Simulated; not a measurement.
# C₂H₆BNO₃: single points with varied inputs

How do the results and run time of C₂H₆BNO₃ respond when the settings are drawn wide?

Method: the settings change from run to run; program: unnamed code, Gaussian basis.

### 1 The molecule

The structure was relaxed beforehand with PBE0-D4 in a triple-zeta def2 set.

13 atoms, charge 0, spin multiplicity 1.

Atoms are counted from 1 here; the program's logs count them from 0.

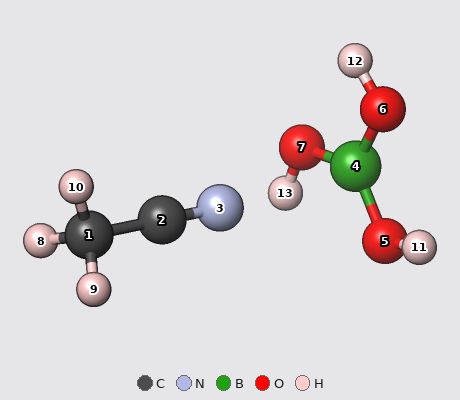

The geometry (carbon dark grey, nitrogen light blue, boron green, oxygen red, hydrogen pink); atoms are numbered from 1 in the order of the file.

As a file:

```
C     1.0811   -1.1435    2.8637
C     0.7229   -0.5777    1.5789
N     0.4388   -0.1291    0.5603
B    -0.8257    0.8164   -2.0926
O     0.1622    0.2167   -2.8227
O    -0.7046    2.1274   -1.7248
O    -1.9674    0.1253   -1.7932
H     0.4134   -1.9711    3.1077
H     2.1068   -1.5142    2.8371
H     1.0007   -0.3843    3.6430
H     0.9301    0.7846   -2.9106
H    -1.4358    2.4080   -1.1714
H    -1.9022   -0.7934   -2.0606
```

### 2 PBE/cc-pVDZ

This run has atoms shaken by 0.03 Å, D3(BJ) dispersion.

in.yaml reads:

```yaml
crystal:
  periodic: [false, false, false]
  atoms:
    - {symbol: C, position_ang: [1.100967, -1.132199, 2.876500]}
    - {symbol: C, position_ang: [0.753621, -0.584399, 1.566636]}
    - {symbol: N, position_ang: [0.414113, -0.096721, 0.590264]}
    - {symbol: B, position_ang: [-0.831758, 0.802130, -2.078050]}
    - {symbol: O, position_ang: [0.181911, 0.151131, -2.762981]}
    - {symbol: O, position_ang: [-0.796060, 2.097493, -1.718429]}
    - {symbol: O, position_ang: [-2.035247, 0.094519, -1.803810]}
    - {symbol: H, position_ang: [0.377431, -1.951955, 3.116638]}
    - {symbol: H, position_ang: [2.058694, -1.505415, 2.823653]}
    - {symbol: H, position_ang: [0.949765, -0.365110, 3.620674]}
    - {symbol: H, position_ang: [0.962458, 0.800498, -2.951904]}
    - {symbol: H, position_ang: [-1.383524, 2.415822, -1.188412]}
    - {symbol: H, position_ang: [-1.884085, -0.825696, -2.047862]}
basis:
  gaussian: {orbitals: cc-pVDZ}
hamiltonian: {xc: {name: PBE}, dispersion: d3bj}
output: {forces: true}
```

Command:

```
dft run in.yaml --threads 4 --pin off --events-out ev --progress --plain --max-ram 11315MiB
```

The log of the run:

```text
Functional definition: PBE
  name "PBE"
  cite "Perdew, Burke & Ernzerhof, Phys. Rev. Lett. 77, 3865 (1996) doi:10.1103/PhysRevLett.77.3865"
  parent pbe
  parameter kappa = 0.804
  parameter beta = 0.06672455060314922
  exchange = pbe_x(kappa = kappa, mu = beta*pi^2/3)
  correlation = pbe_c(beta = beta)
1465 factors; their error is unknown
mean field evaluation 1: about -10453.8662 eV, gradient 9.4e1 eV
mean field evaluation 2: about -10425.1748 eV, gradient 1.5e2 eV
mean field evaluation 4: about -10470.1763 eV, gradient 1.3e1 eV
mean field evaluation 8: about -10470.4864 eV, gradient 1.0e-1 eV
mean field evaluation 16: about -10470.4177 eV, gradient 7.5e-4 eV
mean field -10470.41767694 eV, -384.7807525236 hartree, gradient 6.5e-5 eV, S^2 0.000000; 0 other end points of the search recorded, 0 dependent functions left out
the calculation of the forces begins
reference -10470.41772020 eV, -384.7807541135 hartree; 27, 27 occupied and 101, 101 virtual orbitals, 1465 factors
Total energy: -10470.61562466 eV, -384.7880269680 hartree
Atom 0 at     1.100967    -1.132199     2.876500 Å, force    -3.211449     0.116124    -0.877829 eV/Å
Atom 1 at     0.753621    -0.584399     1.566636 Å, force     0.730478    -1.317038     3.250261 eV/Å
Atom 2 at     0.414113    -0.096721     0.590264 Å, force    -0.992527     1.522116    -3.323352 eV/Å
Atom 3 at    -0.831758     0.802130    -2.078050 Å, force    -1.467494    -1.491401     0.162083 eV/Å
Atom 4 at     0.181911     0.151131    -2.762981 Å, force     1.535345     1.613820    -0.426223 eV/Å
Atom 5 at    -0.796060     2.097493    -1.718429 Å, force     7.044941    -1.908985    -5.509473 eV/Å
Atom 6 at    -2.035247     0.094519    -1.803810 Å, force     1.020044     0.794625    -0.091847 eV/Å
Atom 7 at     0.377431    -1.951955     3.116638 Å, force     0.323559     0.124701    -0.076846 eV/Å
Atom 8 at     2.058694    -1.505415     2.823653 Å, force     2.920321    -1.086175     0.284576 eV/Å
Atom 9 at     0.949765    -0.365110     3.620674 Å, force     0.214270     0.657442     0.727267 eV/Å
Atom 10 at     0.962458     0.800498    -2.951904 Å, force    -1.757394    -1.369641     0.560780 eV/Å
Atom 11 at    -1.383524     2.415822    -1.188412 Å, force    -6.352379     2.953155     5.463552 eV/Å
Atom 12 at    -1.884085    -0.825696    -2.047862 Å, force    -0.007715    -0.608743    -0.142949 eV/Å
Dipole moment:     0.365735    -0.264796     0.799105 e Å
```

Run time: 0.5 s. Hardware: 4 threads of AMD EPYC 9R45, shared host.

Largest force 9.145 eV/Å, dipole 4.41 D.

### 3 r2SCAN0/ANO-RCC-VTZP

Set apart from the defaults: D4 dispersion, high accuracy.

in.yaml reads:

```yaml
crystal:
  periodic: [false, false, false]
  atoms:
    - {symbol: C, position_ang: [1.081081, -1.143548, 2.863717]}
    - {symbol: C, position_ang: [0.722926, -0.577674, 1.578878]}
    - {symbol: N, position_ang: [0.438814, -0.129105, 0.560346]}
    - {symbol: B, position_ang: [-0.825722, 0.816387, -2.092602]}
    - {symbol: O, position_ang: [0.162236, 0.216738, -2.822729]}
    - {symbol: O, position_ang: [-0.704588, 2.127380, -1.724846]}
    - {symbol: O, position_ang: [-1.967443, 0.125311, -1.793174]}
    - {symbol: H, position_ang: [0.413388, -1.971099, 3.107711]}
    - {symbol: H, position_ang: [2.106804, -1.514174, 2.837139]}
    - {symbol: H, position_ang: [1.000666, -0.384329, 3.643013]}
    - {symbol: H, position_ang: [0.930136, 0.784621, -2.910619]}
    - {symbol: H, position_ang: [-1.435814, 2.408017, -1.171408]}
    - {symbol: H, position_ang: [-1.902184, -0.793424, -2.060623]}
basis:
  gaussian: {orbitals: ANO-RCC-VTZP}
hamiltonian: {xc: {name: r2SCAN0}, dispersion: d4}
accuracy: high
output: {forces: true}
```

The command is unchanged.

The log of the run:

```text
Functional definition: r2SCAN0
  name "r2SCAN0"
  cite "Bursch, Neugebauer, Ehlert & Grimme, J. Chem. Phys. 156, 134105 (2022) doi:10.1063/5.0086040"
  cite "Furness, Kaplan, Ning, Perdew & Sun, J. Phys. Chem. Lett. 11, 8208 (2020) doi:10.1021/acs.jpclett.0c02405"
  cite "Furness, Kaplan, Ning, Perdew & Sun, J. Phys. Chem. Lett. 11, 9248 (2020) doi:10.1021/acs.jpclett.0c03077"
  parent r2scan
  parameter a = 0.25
  parameter k0 = 0.174
  parameter k1 = 0.065
  parameter a1 = 4.9479
  exchange = (1 - a)*r2scan_x(k0 = k0, k1 = k1, a1 = a1) + a*exact_x
  correlation = r2scan_c
5746 factors; integrals over basis functions are off by at most 3.0e-9 eV
mean field evaluation 1: about -10474.2567 eV, gradient 8.7e1 eV
mean field evaluation 2: about -10467.4436 eV, gradient 1.1e2 eV
mean field evaluation 4: about -10486.7636 eV, gradient 7.0e0 eV
mean field evaluation 8: about -10487.1523 eV, gradient 1.1e0 eV
mean field evaluation 16: about -10487.1548 eV, gradient 3.5e-4 eV
mean field -10487.15477062 eV, -385.3958293714 hartree, gradient 7.8e-8 eV, S^2 0.000000; 0 other end points of the search recorded, 0 dependent functions left out
the calculation of the forces begins
reference -10487.15477225 eV, -385.3958294315 hartree; 27, 27 occupied and 267, 267 virtual orbitals, 5746 factors
Total energy: -10487.21605791 eV, -385.3980816377 hartree
Relativity: scalar
Atom 0 at     1.081081    -1.143548     2.863717 Å, force     0.028005    -0.044591     0.101081 eV/Å
Atom 1 at     0.722926    -0.577674     1.578878 Å, force    -0.138864     0.218100    -0.495055 eV/Å
Atom 2 at     0.438814    -0.129105     0.560346 Å, force     0.165554    -0.264066     0.597651 eV/Å
Atom 3 at    -0.825722     0.816387    -2.092602 Å, force     0.002268    -0.001901     0.004505 eV/Å
Atom 4 at     0.162236     0.216738    -2.822729 Å, force     0.077311     0.321892     0.117658 eV/Å
Atom 5 at    -0.704588     2.127380    -1.724846 Å, force    -0.283993    -0.163429     0.126760 eV/Å
Atom 6 at    -1.967443     0.125311    -1.793174 Å, force     0.252392    -0.190395    -0.153232 eV/Å
Atom 7 at     0.413388    -1.971099     3.107711 Å, force     0.118729     0.156383    -0.055974 eV/Å
Atom 8 at     2.106804    -1.514174     2.837139 Å, force    -0.190653     0.072672    -0.006718 eV/Å
Atom 9 at     1.000666    -0.384329     3.643013 Å, force     0.011709    -0.133595    -0.153986 eV/Å
Atom 10 at     0.930136     0.784621    -2.910619 Å, force    -0.277483    -0.201293     0.028234 eV/Å
Atom 11 at    -1.435814     2.408017    -1.171408 Å, force     0.259402    -0.100175    -0.202244 eV/Å
Atom 12 at    -1.902184    -0.793424    -2.060623 Å, force    -0.024376     0.330398     0.091319 eV/Å
Dipole moment:     0.289171    -0.385150     0.908385 e Å
```

It took 2.1 min on 4 threads of AMD EPYC 9R45, shared host; peak memory 3.8 GiB.

Largest force 0.674 eV/Å, dipole 4.94 D.

### 4 B3LYP/aug-cc-pVDZ

Set apart from the defaults: D3(BJ) with three-body dispersion, the search for lower states set to off.

Changes to in.yaml since step 3:

```diff
@@ -17,5 +17,4 @@
 basis:
-  gaussian: {orbitals: ANO-RCC-VTZP}
-hamiltonian: {xc: {name: r2SCAN0}, dispersion: d4}
-accuracy: high
-output: {forces: true}
+  gaussian: {orbitals: aug-cc-pVDZ}
+hamiltonian: {xc: {name: B3LYP}, dispersion: d3bjatm}
+scf: {lower_state_search: off}
```

Launched as before.

The log of the run:

```text
Functional definition: B3LYP
  name "B3LYP"
  cite "Stephens, Devlin, Chabalowski & Frisch, J. Phys. Chem. 98, 11623 (1994) doi:10.1021/j100096a001"
  cite "Becke, Phys. Rev. A 38, 3098 (1988) doi:10.1103/PhysRevA.38.3098"
  cite "Lee, Yang & Parr, Phys. Rev. B 37, 785 (1988) doi:10.1103/PhysRevB.37.785"
  cite "Vosko, Wilk & Nusair, Can. J. Phys. 58, 1200 (1980) doi:10.1139/p80-159"
  parameter a0 = 0.2
  parameter ax = 0.72
  parameter ac = 0.81
  exchange = (1 - a0 - ax)*slater_x + ax*b88_x + a0*exact_x
  correlation = (1 - ac)*vwn_rpa_c + ac*lyp_c
these checks for a lower state are left out or cut short: stability, starts, cluster_reference, orbital_swaps, neighbouring_geometries, increment
1780 factors; their error is unknown
mean field evaluation 1: about -10467.1037 eV, gradient 9.8e1 eV
mean field evaluation 2: about -10445.7632 eV, gradient 1.4e2 eV
mean field evaluation 4: about -10484.5318 eV, gradient 1.2e1 eV
mean field evaluation 8: about -10484.8400 eV, gradient 3.4e-1 eV
mean field evaluation 16: about -10484.8454 eV, gradient 3.2e-4 eV
mean field -10484.84537156 eV, -385.3109605215 hartree, gradient 3.2e-6 eV, S^2 0.000000; 0 other end points of the search recorded, 0 dependent functions left out
reference -10484.84573963 eV, -385.3109740476 hartree; 27, 27 occupied and 188, 188 virtual orbitals, 1780 factors
Total energy: -10485.17510187 eV, -385.3230778867 hartree
Checks for a lower state left out: stability, starts, cluster_reference, orbital_swaps, neighbouring_geometries, increment
```

Run time: 0.8 s. Hardware: 4 threads of AMD EPYC 9R45, shared host; peak memory 0.47 GiB.

### 5 BLYP/x2c-TZVPPall

Changes to in.yaml since step 4:

```diff
@@ -17,4 +17,3 @@
 basis:
-  gaussian: {orbitals: aug-cc-pVDZ}
-hamiltonian: {xc: {name: B3LYP}, dispersion: d3bjatm}
-scf: {lower_state_search: off}
+  gaussian: {orbitals: x2c-TZVPPall}
+hamiltonian: {xc: {name: BLYP}}
```

Launched as before.

The log of the run:

```text
Functional definition: BLYP
  name "BLYP"
  cite "Becke, Phys. Rev. A 38, 3098 (1988) doi:10.1103/PhysRevA.38.3098"
  cite "Lee, Yang & Parr, Phys. Rev. B 37, 785 (1988) doi:10.1103/PhysRevB.37.785"
  parameter beta = 0.0042
  parameter a = 0.04918
  parameter b = 0.132
  parameter c = 0.2533
  parameter d = 0.349
  exchange = b88_x(beta = beta)
  correlation = lyp_c(a = a, b = b, c = c, d = d)
1492 factors; their error is unknown
mean field evaluation 1: about -10467.5706 eV, gradient 1.2e2 eV
mean field evaluation 2: about -10410.0056 eV, gradient 2.1e2 eV
mean field evaluation 4: about -10489.7081 eV, gradient 3.0e1 eV
mean field evaluation 8: about -10491.4583 eV, gradient 1.1e-1 eV
mean field evaluation 16: about -10491.4339 eV, gradient 6.9e-4 eV
mean field -10491.43387954 eV, -385.5530837236 hartree, gradient 8.3e-5 eV, S^2 0.000000; 0 other end points of the search recorded, 0 dependent functions left out
reference -10491.43431199 eV, -385.5530996160 hartree; 27, 27 occupied and 274, 274 virtual orbitals, 1492 factors
Total energy: -10491.43431199 eV, -385.5530996160 hartree
Relativity: scalar
```

It took 1.1 s on 4 threads of AMD EPYC 9R45, shared host; peak memory 0.39 GiB.

### 6 revPBE0/pcseg-2

Options: atoms shaken by 0.08 Å, D3(BJ) with three-body dispersion.

in.yaml reads:

```yaml
crystal:
  periodic: [false, false, false]
  atoms:
    - {symbol: C, position_ang: [1.017048, -1.268664, 2.869531]}
    - {symbol: C, position_ang: [0.664055, -0.476551, 1.652340]}
    - {symbol: N, position_ang: [0.281977, -0.219815, 0.480175]}
    - {symbol: B, position_ang: [-0.923495, 0.784733, -2.111190]}
    - {symbol: O, position_ang: [0.162677, 0.274479, -2.796833]}
    - {symbol: O, position_ang: [-0.590918, 2.081854, -1.607586]}
    - {symbol: O, position_ang: [-1.893409, 0.075597, -1.810335]}
    - {symbol: H, position_ang: [0.561287, -2.001804, 3.149816]}
    - {symbol: H, position_ang: [1.983098, -1.536668, 2.803666]}
    - {symbol: H, position_ang: [0.941788, -0.261271, 3.546920]}
    - {symbol: H, position_ang: [0.978860, 0.884165, -3.024930]}
    - {symbol: H, position_ang: [-1.492888, 2.405145, -1.194697]}
    - {symbol: H, position_ang: [-1.977249, -0.739724, -2.066079]}
basis:
  gaussian: {orbitals: pcseg-2}
hamiltonian: {xc: {name: revPBE0}, dispersion: d3bjatm}
output: {forces: true}
```

Launched as before.

The log of the run:

```text
Functional definition: revPBE0
  name "revPBE0"
  cite "Zhang & Yang, Phys. Rev. Lett. 80, 890 (1998) doi:10.1103/PhysRevLett.80.890"
  cite "Adamo & Barone, J. Chem. Phys. 110, 6158 (1999) doi:10.1063/1.478522"
  cite "Perdew, Burke & Ernzerhof, Phys. Rev. Lett. 77, 3865 (1996) doi:10.1103/PhysRevLett.77.3865"
  parameter a = 0.25
  parameter kappa = 1.245
  parameter beta = 0.06672455060314922
  exchange = (1 - a)*pbe_x(kappa = kappa, mu = beta*pi^2/3) + a*exact_x
  correlation = pbe_c(beta = beta)
1424 factors; their error is unknown
mean field evaluation 1: about -10463.5291 eV, gradient 9.3e1 eV
mean field evaluation 2: about -10447.0042 eV, gradient 1.3e2 eV
mean field evaluation 4: about -10478.2887 eV, gradient 1.2e1 eV
mean field evaluation 8: about -10478.5526 eV, gradient 2.2e-1 eV
mean field evaluation 16: about -10478.5752 eV, gradient 8.4e-3 eV
mean field -10478.57515122 eV, -385.0805341740 hartree, gradient 5.3e-5 eV, S^2 0.000000; 0 other end points of the search recorded, 0 dependent functions left out
the calculation of the forces begins
reference -10478.57520621 eV, -385.0805361948 hartree; 27, 27 occupied and 267, 267 virtual orbitals, 1424 factors
Total energy: -10479.00584780 eV, -385.0963619813 hartree
Atom 0 at     1.017048    -1.268664     2.869531 Å, force     2.708192    13.712808    -2.181552 eV/Å
Atom 1 at     0.664055    -0.476551     1.652340 Å, force    -3.239364    -1.066884    -8.942333 eV/Å
Atom 2 at     0.281977    -0.219815     0.480175 Å, force     2.892023    -1.230119     8.801248 eV/Å
Atom 3 at    -0.923495     0.784733    -2.111190 Å, force     8.296775     4.733397    -0.702507 eV/Å
Atom 4 at     0.162677     0.274479    -2.796833 Å, force     2.486498     0.825657    -1.759934 eV/Å
Atom 5 at    -0.590918     2.081854    -1.607586 Å, force    -4.878031     0.015690     0.784848 eV/Å
Atom 6 at    -1.893409     0.075597    -1.810335 Å, force    -5.216116     3.706123     3.676520 eV/Å
Atom 7 at     0.561287    -2.001804     3.149816 Å, force    -6.447085    -7.935054     2.844751 eV/Å
Atom 8 at     1.983098    -1.536668     2.803666 Å, force     3.755296    -0.551988    -0.219825 eV/Å
Atom 9 at     0.941788    -0.261271     3.546920 Å, force     0.359944    -3.006412    -0.192005 eV/Å
Atom 10 at     0.978860     0.884165    -3.024930 Å, force    -3.217899    -1.771470     1.143229 eV/Å
Atom 11 at    -1.492888     2.405145    -1.194697 Å, force     3.010742    -0.572522    -0.990156 eV/Å
Atom 12 at    -1.977249    -0.739724    -2.066079 Å, force    -0.510975    -6.859225    -2.262283 eV/Å
Dipole moment:     0.031012    -0.426035     0.710678 e Å
```

It took 2 s on 4 threads of AMD EPYC 9R45, shared host; peak memory 0.79 GiB.

Largest force 14.147 eV/Å, dipole 3.98 D.

### 7 SVWN5/def2-TZVP

in.yaml reads:

```yaml
crystal:
  periodic: [false, false, false]
  atoms:
    - {symbol: C, position_ang: [1.081081, -1.143548, 2.863717]}
    - {symbol: C, position_ang: [0.722926, -0.577674, 1.578878]}
    - {symbol: N, position_ang: [0.438814, -0.129105, 0.560346]}
    - {symbol: B, position_ang: [-0.825722, 0.816387, -2.092602]}
    - {symbol: O, position_ang: [0.162236, 0.216738, -2.822729]}
    - {symbol: O, position_ang: [-0.704588, 2.127380, -1.724846]}
    - {symbol: O, position_ang: [-1.967443, 0.125311, -1.793174]}
    - {symbol: H, position_ang: [0.413388, -1.971099, 3.107711]}
    - {symbol: H, position_ang: [2.106804, -1.514174, 2.837139]}
    - {symbol: H, position_ang: [1.000666, -0.384329, 3.643013]}
    - {symbol: H, position_ang: [0.930136, 0.784621, -2.910619]}
    - {symbol: H, position_ang: [-1.435814, 2.408017, -1.171408]}
    - {symbol: H, position_ang: [-1.902184, -0.793424, -2.060623]}
basis:
  gaussian: {orbitals: def2-TZVP}
hamiltonian: {xc: {name: SVWN5}}
output: {forces: true}
```

The command is unchanged.

The log of the run:

```text
Functional definition: SVWN5
  name "SVWN5"
  cite "Dirac, Proc. Camb. Phil. Soc. 26, 376 (1930) doi:10.1017/S0305004100016108"
  cite "Slater, Phys. Rev. 81, 385 (1951) doi:10.1103/PhysRev.81.385"
  cite "Vosko, Wilk & Nusair, Can. J. Phys. 58, 1200 (1980) doi:10.1139/p80-159"
  exchange = slater_x
  correlation = vwn5_c
1401 factors; their error is unknown
mean field evaluation 1: about -10382.5541 eV, gradient 1.1e2 eV
mean field evaluation 2: about -10336.3536 eV, gradient 1.9e2 eV
mean field evaluation 4: about -10403.0157 eV, gradient 2.6e1 eV
mean field evaluation 8: about -10404.3112 eV, gradient 3.5e-1 eV
mean field evaluation 16: about -10404.2860 eV, gradient 8.0e-3 eV
mean field -10404.28601407 eV, -382.3504587388 hartree, gradient 3.3e-5 eV, S^2 0.000000; 0 other end points of the search recorded, 0 dependent functions left out
the calculation of the forces begins
reference -10404.28606035 eV, -382.3504604394 hartree; 27, 27 occupied and 226, 226 virtual orbitals, 1401 factors
Total energy: -10404.28606035 eV, -382.3504604394 hartree
Atom 0 at     1.081081    -1.143548     2.863717 Å, force    -0.193198     0.306260    -0.695198 eV/Å
Atom 1 at     0.722926    -0.577674     1.578878 Å, force     0.292930    -0.461330     1.048920 eV/Å
Atom 2 at     0.438814    -0.129105     0.560346 Å, force    -0.230965     0.326689    -0.760289 eV/Å
Atom 3 at    -0.825722     0.816387    -2.092602 Å, force     0.016787    -0.009288     0.029937 eV/Å
Atom 4 at     0.162236     0.216738    -2.822729 Å, force    -0.653131    -0.314541     0.167609 eV/Å
Atom 5 at    -0.704588     2.127380    -1.724846 Å, force     0.491146    -0.370240    -0.417882 eV/Å
Atom 6 at    -1.967443     0.125311    -1.793174 Å, force     0.110547     0.717140     0.157449 eV/Å
Atom 7 at     0.413388    -1.971099     3.107711 Å, force    -0.188930    -0.243655     0.082843 eV/Å
Atom 8 at     2.106804    -1.514174     2.837139 Å, force     0.298768    -0.112325     0.004767 eV/Å
Atom 9 at     1.000666    -0.384329     3.643013 Å, force    -0.019508     0.213158     0.236740 eV/Å
Atom 10 at     0.930136     0.784621    -2.910619 Å, force     0.534966     0.388663    -0.060254 eV/Å
Atom 11 at    -1.435814     2.408017    -1.171408 Å, force    -0.502636     0.197421     0.386504 eV/Å
Atom 12 at    -1.902184    -0.793424    -2.060623 Å, force     0.043223    -0.637952    -0.181145 eV/Å
Dipole moment:     0.288005    -0.381920     0.901635 e Å
```

Wall time 0.75 s (4 threads of AMD EPYC 9R45, shared host); peak memory 0.31 GiB.

Largest force 1.183 eV/Å, dipole 4.90 D.

### 8 RPA/def2-SVP

Set apart from the defaults: the search for lower states set to off.

Changes to in.yaml since step 7:

```diff
@@ -17,4 +17,5 @@
 basis:
-  gaussian: {orbitals: def2-TZVP}
-hamiltonian: {xc: {name: SVWN5}}
-output: {forces: true}
+  gaussian: {orbitals: def2-SVP}
+hamiltonian: {xc: {name: PBE0}}
+correlation: {method: rpa}
+scf: {lower_state_search: off}
```

The command is unchanged.

The log of the run:

```text
Functional definition: PBE0
  name "PBE0"
  cite "Adamo & Barone, J. Chem. Phys. 110, 6158 (1999) doi:10.1063/1.478522"
  cite "Perdew, Burke & Ernzerhof, Phys. Rev. Lett. 77, 3865 (1996) doi:10.1103/PhysRevLett.77.3865"
  parent pbe
  parameter a = 0.25
  parameter kappa = 0.804
  parameter beta = 0.06672455060314922
  exchange = (1 - a)*pbe_x(kappa = kappa, mu = beta*pi^2/3) + a*exact_x
  correlation = pbe_c(beta = beta)
these checks for a lower state are left out or cut short: stability, starts, cluster_reference, orbital_swaps, neighbouring_geometries, increment
1273 factors; integrals over basis functions are off by at most 1.4e-3 eV
mean field evaluation 1: about -10451.6842 eV, gradient 7.9e1 eV
mean field evaluation 2: about -10452.0848 eV, gradient 7.8e1 eV
mean field evaluation 4: about -10462.4168 eV, gradient 2.2e1 eV
mean field evaluation 8: about -10463.4232 eV, gradient 1.3e0 eV
mean field evaluation 16: about -10463.4270 eV, gradient 1.8e-4 eV
mean field -10463.42696109 eV, -384.5238484544 hartree, gradient 6.3e-6 eV, S^2 0.000000; 0 other end points of the search recorded, 0 dependent functions left out
7 core orbitals not correlated: weight in the atoms' cores, before any rotation towards them, 1.000 or more for the frozen orbitals, at most 0.000 for the correlated occupied ones
reference -10416.56610954 eV, -382.8017439235 hartree; 20, 20 occupied and 101, 101 virtual orbitals, 1273 factors
Total energy: -10456.68060096 eV, -384.2759242925 hartree
Checks for a lower state left out: stability, starts, cluster_reference, orbital_swaps, neighbouring_geometries, increment
```

It took 0.6 s on 4 threads of AMD EPYC 9R45, shared host; peak memory 0.25 GiB.

[end of part 1 of 2]
